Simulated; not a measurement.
**Sn: an energy map of one atom**

The task, for Sn: map the energy of atom 1 (Sn) over a plane.

Computed with an electronic-structure code (DFT PBE, scalar-relativistic, plane waves, PAW, unless a step's input says otherwise).

## (1) The system as given

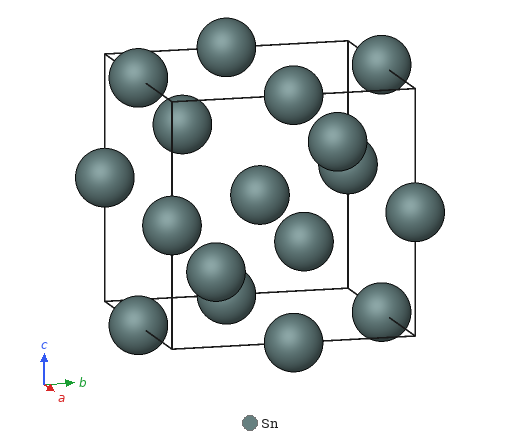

Start, viewed slightly off an axis; tin teal. The cell drawn here is the conventional one.

Structure file:

```
Sn
1.0
     0.00000    3.24560    3.24560
     3.24560    0.00000    3.24560
     3.24560    3.24560    0.00000
Sn
2
Cartesian
  3.2456 3.2456 3.2456
  4.8684 4.8684 4.8684
```

The cell is taken as given, not relaxed at this level.

## (2) Zero of energy

Reference values: F = -12048.3764 eV; pressure 3.21 GPa; largest force 0.000 eV/Å; gap on the mesh none (metal). It was computed beforehand with the settings of the runs below.

## (3) Next: an energy map of one atom

Atom 1 (Sn) is moved by p along (1.000, 0.000, 0.000) and q along (0.000, 0.000, 1.000) (Å), all else fixed; its images in the other cells move with it. Points alike by symmetry are run once.

## (4) p = -0.300, q = -0.300

File input.yaml:

```yaml
crystal:
  lattice:
    - [0.0, 3.2456, 3.2456]
    - [3.2456, 0.0, 3.2456]
    - [3.2456, 3.2456, 0.0]
  atoms:
    - { symbol: Sn, position: [0.5, 0.4075671679, 0.5] }
    - { symbol: Sn, position: [0.75, 0.75, 0.75] }
basis:
  ecutwfc: 420
kpoints:
  mp_grid: { grid: [12, 12, 12] }
hamiltonian:
  xc: pbe
scf:
  occupations: { method: gaussian, width: 0.15 }
output:
  forces: true
  stress: true
  eigenvalues: true
```

The run is started by

```sh
dft run input.yaml --threads 1 --pin off --max-ram 2560MiB --backend cpu --events-out ev --progress --plain --runs-dir out
```

Log:

```text
Warning: RAYON_NUM_THREADS=1 ignored (pool sized by the plan → 1); use --threads N
Engine: dft, x86_64-unknown-linux-gnu
Pseudopotentials: kind: paw
Pseudopotential: Sn, paw, valence charge 14, recommended cutoff 420 eV (normal), Sn.paw
Functional definition: PBE
  parameter kappa = 0.804
  parameter beta = 0.06672455060314922
  exchange = pbe_x(kappa = kappa, mu = beta*pi^2/3)
  correlation = pbe_c(beta = beta)
Crystal: 2 atoms, lattice volume = 68.378 Å³
Basis set: ecut = 420 eV, 1363 PW (Γ), exchange–correlation on 64×64×64 points (8 copies of the dense FFT grid, shifted against one another)
Bands: 18, of which v1, the nominal top of the filled ones, is band 14 counted from 1 (13 counted from 0)
Symmetry: 4 space group operations
Space group: C2/m (ITA 12), of the structure as read, at distance tolerance 4.1e-5 Å
k-points: 476 of 1728
Non-local potential: Sn, projectors of the file, l = 0: 2, l = 1: 2, l = 2: 2, l = 3: 2
PAW form: soft (Blöchl's): semilocal exchange-correlation on the pseudo side does not see the compensation charge
PAW one-centre angular grid: Sn, 590 points (default); XC on 64 Gauss nodes
Initial density: superposition of atomic densities (neutral atoms: chi_scale 0, normalization atom), corrected by the library's trained network
Initial wavefunctions: pseudopotential atomic-orbital guess
Functional: x = pbe(κ = 0.804, μ = 0.2195149727645171), c = pbe(β = 0.06672455060314922)
SCF iter   1: F=—  HF=-12047.624271 eV  |F-HF|=—  |Δ(HF+E_count)|=         —  Δρ=1.14e-3  dr2=1.26e-3  ethr=1.77e-3  ⟨swp⟩=5.6  Hψ=43818  notcnv=0
preconditioner: auto → Kerker (q_TF=auto, 2.351 Å⁻¹)  [metal: Δε(μ)=0.036 eV  Ē_g=20.241 eV  σ=0.150 eV  W_gap=0.14  n_scr=14 (ndim 8)  ℏωp=23.8 eV  f_vac=0.075  D(μ)=0.39/eV (n_scr^D=0)]
SCF iter   2: F=—  HF=-12047.624364 eV  |F-HF|=—  |Δ(HF+E_count)|=   9.28e-5  Δρ=6.71e-4  dr2=4.75e-4  ethr=4.49e-6  ⟨swp⟩=2.7  Hψ=19398  notcnv=0
SCF iter   3: F=—  HF=-12047.624370 eV  |F-HF|=—  |Δ(HF+E_count)|=   5.98e-6  Δρ=2.07e-4  dr2=5.22e-5  ethr=1.70e-6  ⟨swp⟩=2.0  Hψ=10523  notcnv=0
SCF iter   4: F=—  HF=-12047.624358 eV  |F-HF|=—  |Δ(HF+E_count)|=   1.22e-5  Δρ=7.69e-5  dr2=9.44e-6  ethr=1.87e-7  ⟨swp⟩=3.0  Hψ=15289  notcnv=0
SCF iter   5: F=—  HF=-12047.624361 eV  |F-HF|=—  |Δ(HF+E_count)|=   3.18e-6  Δρ=3.81e-5  dr2=1.82e-6  ethr=3.37e-8  ⟨swp⟩=2.0  Hψ=10485  notcnv=0
SCF iter   6: F=—  HF=-12047.624363 eV  |F-HF|=—  |Δ(HF+E_count)|=   1.85e-6  Δρ=1.65e-5  dr2=2.15e-7  ethr=6.51e-9  ⟨swp⟩=2.0  Hψ=10514  notcnv=0
SCF iter   7: F=-12047.624363 eV  HF=-12047.624363 eV  |F-HF|=9.53e-10  |Δ(HF+E_count)|=   1.45e-7  Δρ=5.05e-6  dr2=2.17e-8  ethr=3.57e-10  ⟨swp⟩=6.0  Hψ=40787  notcnv=0
SCF 1 converged in 7 iterations: F = -12047.624363 eV  dr2 = 2.17e-8
SCF converged after 7 iterations
Free energy (F): -12047.624363 eV
Harris-Foulkes:  -12047.624363 eV  (|F-HF|=9.53e-10)
Internal energy: -12047.619973 eV  (E = F + TS)
E sigma→0 (E₀):  -12047.622168 eV
Entropy (-TS):   -0.004390 eV (-2.195 meV/atom)
Fermi energy:    8.009063 eV
--- Per-component energies (eV) ---
  E_band       = -251.766793
  E_kinetic    = 375.749405
  E_local      = -2329.275678  (includes V_loc(G=0)·N_el)
  E_nonlocal   = -63.895473
  E_hartree    = 1336.079996
  E_xc         = -764.704434
  E_vxc        = -191.790567  (∫ρ·V_xc dr)
  E_paw        = -8275.170562  (= ΣΔE_a)
  E_vpaw       = -714.719671  (= ΣTr[D̂ρ^β])
  E_aug_tail   = -0.000001  (compensation charges beyond the density's cutoff)
  E_ewald      = -2326.403226
  E_smearing   = -0.004390  (= −TS)
  E_closure    = 0.000000  (closes the sum)
  Σ components = -12047.624363   (vs F -12047.624363, Δ=0.00e0)
--- Forces (eV/Å), atoms counted from 1 ---
  atom   1  Sn     2.56466011    -1.86547052     2.56466011
  atom   2  Sn    -2.56466011     1.86547052    -2.56466011
  max |Σ_I F_I| component: 0.00e0 eV/Å
--- Stress (GPa, compression-positive) ---
        5.393886      -7.723594       3.446394
       -7.723591       8.493795      -7.723591
        3.446394      -7.723594       5.393886
  P = ⅓ Tr σ = 6.4272 GPa (64.272 kbar)
--- Band table (eV; the first three rows and the last of 476) ---
  k-point 0: bands = ["-14.3284", "-14.0260", "-13.9763", "-13.9375", "-13.9103", "-13.6899", "-13.6714", "-13.6363", "-13.5893", "-13.5084", "-2.9072", "6.6842", "7.1720", "8.0406", "8.8741", "9.3282", "9.7153", "11.1392"]
  k-point 1: bands = ["-14.3321", "-14.0257", "-13.9912", "-13.9266", "-13.9056", "-13.6927", "-13.6717", "-13.6343", "-13.5896", "-13.5024", "-2.8427", "6.0449", "6.9695", "8.2504", "8.8584", "9.3001", "10.1216", "11.3118"]
  k-point 2: bands = ["-14.3418", "-14.0302", "-14.0097", "-13.9209", "-13.8865", "-13.7004", "-13.6709", "-13.6280", "-13.5904", "-13.4878", "-2.6524", "4.8775", "6.7069", "8.1535", "8.5343", "9.6706", "10.9337", "11.7854"]
  k-point 475: bands = ["-14.3233", "-14.0119", "-13.9622", "-13.9398", "-13.8106", "-13.7645", "-13.6657", "-13.6645", "-13.6110", "-13.5107", "-1.7510", "2.7035", "6.0701", "7.0687", "7.1934", "9.9640", "11.5535", "13.0798"]
```

It took 15 s on 1 thread of Intel Xeon 6975P-C (Granite Rapids), shared host; peak memory 0.71 GiB.

## (5) At p = -0.300, q = 0.000

Changes to input.yaml since step 4:

```diff
@@ -6,3 +6,3 @@
   atoms:
-    - { symbol: Sn, position: [0.5, 0.4075671679, 0.5] }
+    - { symbol: Sn, position: [0.5462164161, 0.4537835839, 0.4537835839] }
     - { symbol: Sn, position: [0.75, 0.75, 0.75] }
```

The run is started by

```sh
dft run input.yaml --threads 1 --pin off --max-ram 2560MiB --backend cpu --events-out ev --progress --plain --runs-dir out
```

Log:

```text
[... 29 lines left out ...]
SCF 1 converged in 7 iterations: F = -12048.020413 eV  dr2 = 1.49e-8
SCF converged after 7 iterations
Free energy (F): -12048.020413 eV
Harris-Foulkes:  -12048.020413 eV  (|F-HF|=2.31e-8)
Internal energy: -12048.017916 eV  (E = F + TS)
E sigma→0 (E₀):  -12048.019164 eV
Entropy (-TS):   -0.002497 eV (-1.248 meV/atom)
Fermi energy:    8.043399 eV
--- Per-component energies (eV) ---
  E_band       = -249.975169
  E_kinetic    = 375.340225
  E_local      = -2315.237071  (includes V_loc(G=0)·N_el)
  E_nonlocal   = -63.896252
  E_hartree    = 1330.323836
  E_xc         = -764.455630
  E_vxc        = -191.504523  (∫ρ·V_xc dr)
  E_paw        = -8275.533467  (= ΣΔE_a)
  E_vpaw       = -715.321727  (= ΣTr[D̂ρ^β])
  E_aug_tail   = -0.000001  (compensation charges beyond the density's cutoff)
  E_ewald      = -2334.559557
  E_smearing   = -0.002497  (= −TS)
  E_closure    = -0.000000  (closes the sum)
  Σ components = -12048.020413   (vs F -12048.020413, Δ=0.00e0)
--- Forces (eV/Å), atoms counted from 1 ---
  atom   1  Sn     2.30702482    -0.00000000    -0.00000000
  atom   2  Sn    -2.30702482     0.00000000     0.00000000
  max |Σ_I F_I| component: 1.30e-18 eV/Å
--- Stress (GPa, compression-positive) ---
        3.047713       0.000000      -0.000000
        0.000000       5.553112      -7.028005
       -0.000000      -7.028005       5.553112
  P = ⅓ Tr σ = 4.7180 GPa (47.180 kbar)
--- Band table (eV; the first three rows and the last of 280) ---
  k-point 0: bands = ["-14.0232", "-14.0162", "-13.9138", "-13.8698", "-13.8354", "-13.6124", "-13.5729", "-13.5553", "-13.5329", "-13.5289", "-2.8443", "6.9401", "7.1803", "8.0696", "8.8692", "9.1895", "9.8321", "10.8046"]
  k-point 1: bands = ["-14.0360", "-14.0224", "-13.9159", "-13.8562", "-13.8294", "-13.6185", "-13.5960", "-13.5347", "-13.5301", "-13.5193", "-2.7738", "5.8677", "7.5115", "8.3666", "8.4852", "9.5947", "10.0209", "10.9345"]
  k-point 2: bands = ["-14.0635", "-14.0382", "-13.9190", "-13.8285", "-13.8165", "-13.6319", "-13.6204", "-13.5248", "-13.5191", "-13.4903", "-2.5639", "4.5818", "7.2237", "8.0436", "8.6068", "10.0609", "10.6492", "11.4620"]
  k-point 279: bands = ["-14.1237", "-14.1237", "-13.8217", "-13.8217", "-13.7094", "-13.7094", "-13.6376", "-13.6376", "-13.4195", "-13.4195", "0.2487", "0.2487", "4.8668", "4.8668", "10.8013", "10.8013", "12.3069", "12.3070"]
```

Wall time 9.2 s (1 thread of Intel Xeon 6975P-C (Granite Rapids), shared host); peak memory 0.56 GiB.

## (6) At p = -0.300, q = -0.150

Changes to input.yaml since step 5:

```diff
@@ -6,3 +6,3 @@
   atoms:
-    - { symbol: Sn, position: [0.5462164161, 0.4537835839, 0.4537835839] }
+    - { symbol: Sn, position: [0.523108208, 0.4306753759, 0.476891792] }
     - { symbol: Sn, position: [0.75, 0.75, 0.75] }
```

The run is started by

```sh
dft run input.yaml --threads 1 --pin off --max-ram 2560MiB --backend cpu --events-out ev --progress --plain --runs-dir out
```

Log:

```text
[... 29 lines left out ...]
SCF 1 converged in 7 iterations: F = -12047.919338 eV  dr2 = 5.92e-8
SCF converged after 7 iterations
Free energy (F): -12047.919338 eV
Harris-Foulkes:  -12047.919338 eV  (|F-HF|=2.27e-8)
Internal energy: -12047.916249 eV  (E = F + TS)
E sigma→0 (E₀):  -12047.917794 eV
Entropy (-TS):   -0.003089 eV (-1.544 meV/atom)
Fermi energy:    8.026885 eV
--- Per-component energies (eV) ---
  E_band       = -250.411557
  E_kinetic    = 375.450142
  E_local      = -2318.821547  (includes V_loc(G=0)·N_el)
  E_nonlocal   = -63.898236
  E_hartree    = 1331.793436
  E_xc         = -764.522251
  E_vxc        = -191.581366  (∫ρ·V_xc dr)
  E_paw        = -8275.435815  (= ΣΔE_a)
  E_vpaw       = -715.161690  (= ΣTr[D̂ρ^β])
  E_aug_tail   = -0.000001  (compensation charges beyond the density's cutoff)
  E_ewald      = -2332.481977
  E_smearing   = -0.003089  (= −TS)
  E_closure    = -0.000000  (closes the sum)
  Σ components = -12047.919338   (vs F -12047.919338, Δ=0.00e0)
--- Forces (eV/Å), atoms counted from 1 ---
  atom   1  Sn     2.37377448    -0.91736712     1.33894715
  atom   2  Sn    -2.37377448     0.91736712    -1.33894715
  max |Σ_I F_I| component: 0.00e0 eV/Å
--- Stress (GPa, compression-positive) ---
        3.643887      -3.739916       1.752003
       -3.739915       6.288027      -7.203329
        1.752003      -7.203330       5.542716
  P = ⅓ Tr σ = 5.1582 GPa (51.582 kbar)
--- Band table (eV; the first three rows and the last of 868) ---
  k-point 0: bands = ["-14.1460", "-13.9471", "-13.9394", "-13.8986", "-13.8559", "-13.6278", "-13.6017", "-13.5859", "-13.5486", "-13.5082", "-2.8605", "6.8773", "7.1787", "8.0342", "9.0130", "9.0968", "9.8051", "10.8998"]
  k-point 1: bands = ["-14.1527", "-13.9624", "-13.9389", "-13.8818", "-13.8538", "-13.6308", "-13.6128", "-13.5781", "-13.5478", "-13.4982", "-2.7927", "5.9690", "7.2607", "8.3171", "8.6736", "9.4640", "10.0470", "11.0776"]
  k-point 2: bands = ["-14.1690", "-13.9887", "-13.9367", "-13.8531", "-13.8498", "-13.6390", "-13.6275", "-13.5653", "-13.5464", "-13.4760", "-2.5917", "4.7288", "7.0017", "8.1422", "8.5164", "9.8768", "10.7711", "11.6045"]
  k-point 867: bands = ["-14.1444", "-13.9423", "-13.9170", "-13.8763", "-13.7528", "-13.7298", "-13.6247", "-13.5818", "-13.5788", "-13.5013", "-1.6120", "2.4482", "6.1370", "7.1594", "7.2499", "10.1568", "11.5015", "13.1783"]
```

Run time: 28 s. Hardware: 1 thread of Intel Xeon 6975P-C (Granite Rapids), shared host; peak memory 1 GiB.

## (7) Point p = -0.150, q = 0.000

Changes to input.yaml since step 6:

```diff
@@ -6,3 +6,3 @@
   atoms:
-    - { symbol: Sn, position: [0.523108208, 0.4306753759, 0.476891792] }
+    - { symbol: Sn, position: [0.523108208, 0.476891792, 0.476891792] }
     - { symbol: Sn, position: [0.75, 0.75, 0.75] }
```

The run is started by

```sh
dft run input.yaml --threads 1 --pin off --max-ram 2560MiB --backend cpu --events-out ev --progress --plain --runs-dir out
```

Log:

```text
Warning: RAYON_NUM_THREADS=1 ignored (pool sized by the plan → 1); use --threads N
[... 8 set-up lines as earlier in the session ...]
Crystal: 2 atoms, lattice volume = 68.378 Å³
Basis set: ecut = 420 eV, 1363 PW (Γ), exchange–correlation on 64×64×64 points (8 copies of the dense FFT grid, shifted against one another)
Bands: 18, of which v1, the nominal top of the filled ones, is band 14 counted from 1 (13 counted from 0)
Symmetry: 8 space group operations
Space group: Imma (ITA 74), of the structure as read, at distance tolerance 4.1e-5 Å
k-points: 280 of 1728
[... 6 set-up lines as earlier in the session ...]
SCF iter   1: F=—  HF=-12048.287242 eV  |F-HF|=—  |Δ(HF+E_count)|=         —  Δρ=7.49e-4  dr2=4.69e-4  ethr=1.77e-3  ⟨swp⟩=5.5  Hψ=25600  notcnv=0
preconditioner: auto → Kerker (q_TF=auto, 2.351 Å⁻¹)  [metal: Δε(μ)=0.018 eV  Ē_g=20.160 eV  σ=0.150 eV  W_gap=0.07  n_scr=14 (ndim 8)  ℏωp=23.8 eV  f_vac=0.095  D(μ)=0.13/eV (n_scr^D=0)]
SCF iter   2: F=—  HF=-12048.286138 eV  |F-HF|=—  |Δ(HF+E_count)|=   1.10e-3  Δρ=5.46e-4  dr2=3.91e-4  ethr=1.68e-6  ⟨swp⟩=2.0  Hψ=11210  notcnv=0
SCF iter   3: F=—  HF=-12048.286203 eV  |F-HF|=—  |Δ(HF+E_count)|=   6.54e-5  Δρ=3.28e-4  dr2=1.88e-4  ethr=1.40e-6  ⟨swp⟩=2.1  Hψ=8904  notcnv=0
SCF iter   4: F=—  HF=-12048.286289 eV  |F-HF|=—  |Δ(HF+E_count)|=   8.61e-5  Δρ=1.89e-4  dr2=4.36e-5  ethr=6.70e-7  ⟨swp⟩=3.0  Hψ=8999  notcnv=0
SCF iter   5: F=—  HF=-12048.286322 eV  |F-HF|=—  |Δ(HF+E_count)|=   3.32e-5  Δρ=1.08e-4  dr2=5.60e-6  ethr=1.56e-7  ⟨swp⟩=2.0  Hψ=6171  notcnv=0
SCF iter   6: F=—  HF=-12048.286321 eV  |F-HF|=—  |Δ(HF+E_count)|=   9.27e-7  Δρ=2.52e-5  dr2=3.70e-7  ethr=2.00e-8  ⟨swp⟩=2.0  Hψ=8852  notcnv=0
SCF iter   7: F=-12048.286321 eV  HF=-12048.286321 eV  |F-HF|=2.06e-9  |Δ(HF+E_count)|=   4.15e-8  Δρ=3.70e-6  dr2=1.05e-8  ethr=3.57e-10  ⟨swp⟩=6.0  Hψ=24475  notcnv=0
SCF 1 converged in 7 iterations: F = -12048.286321 eV  dr2 = 1.05e-8
SCF converged after 7 iterations
Free energy (F): -12048.286321 eV
Harris-Foulkes:  -12048.286321 eV  (|F-HF|=2.06e-9)
Internal energy: -12048.284873 eV  (E = F + TS)
E sigma→0 (E₀):  -12048.285597 eV
Entropy (-TS):   -0.001448 eV (-0.724 meV/atom)
Fermi energy:    7.944789 eV
--- Per-component energies (eV) ---
  E_band       = -248.664274
  E_kinetic    = 375.070773
  E_local      = -2305.564427  (includes V_loc(G=0)·N_el)
  E_nonlocal   = -63.888758
  E_hartree    = 1326.408930
  E_xc         = -764.278510
  E_vxc        = -191.301971  (∫ρ·V_xc dr)
  E_paw        = -8275.821736  (= ΣΔE_a)
  E_vpaw       = -715.793225  (= ΣTr[D̂ρ^β])
  E_aug_tail   = -0.000001  (compensation charges beyond the density's cutoff)
  E_ewald      = -2340.211144
  E_smearing   = -0.001448  (= −TS)
  E_closure    = 0.000000  (closes the sum)
  Σ components = -12048.286321   (vs F -12048.286321, Δ=0.00e0)
--- Forces (eV/Å), atoms counted from 1 ---
  atom   1  Sn     1.20321320    -0.00000000    -0.00000000
  atom   2  Sn    -1.20321320     0.00000000     0.00000000
  max |Σ_I F_I| component: 2.22e-16 eV/Å
--- Stress (GPa, compression-positive) ---
        3.222558      -0.000000      -0.000000
        0.000000       3.806768      -3.445856
       -0.000000      -3.445856       3.806768
  P = ⅓ Tr σ = 3.6120 GPa (36.120 kbar)
--- Band table (eV; the first three rows and the last of 280) ---
  k-point 0: bands = ["-13.9324", "-13.9029", "-13.8331", "-13.8311", "-13.8225", "-13.5375", "-13.5093", "-13.5049", "-13.4995", "-13.4992", "-2.7969", "7.1799", "7.4200", "7.9470", "8.3898", "9.5778", "9.9428", "10.3915"]
  k-point 1: bands = ["-13.9379", "-13.9071", "-13.8513", "-13.8126", "-13.8102", "-13.5462", "-13.5300", "-13.5022", "-13.4929", "-13.4806", "-2.7275", "6.1031", "7.6116", "8.1759", "8.3298", "9.8235", "10.1440", "10.5743"]
  k-point 2: bands = ["-13.9508", "-13.9149", "-13.8658", "-13.7916", "-13.7884", "-13.5621", "-13.5518", "-13.4996", "-13.4822", "-13.4595", "-2.5215", "4.8131", "7.3081", "7.7965", "8.4998", "10.2597", "10.6991", "11.2333"]
  k-point 279: bands = ["-13.9850", "-13.9850", "-13.7514", "-13.7514", "-13.6659", "-13.6659", "-13.6142", "-13.6142", "-13.4068", "-13.4068", "0.3395", "0.3395", "4.8054", "4.8054", "11.0861", "11.0861", "12.0189", "12.0189"]
```

Wall time 9.2 s (1 thread of Intel Xeon 6975P-C (Granite Rapids), shared host); peak memory 0.56 GiB.

[end of part 1 of 2]
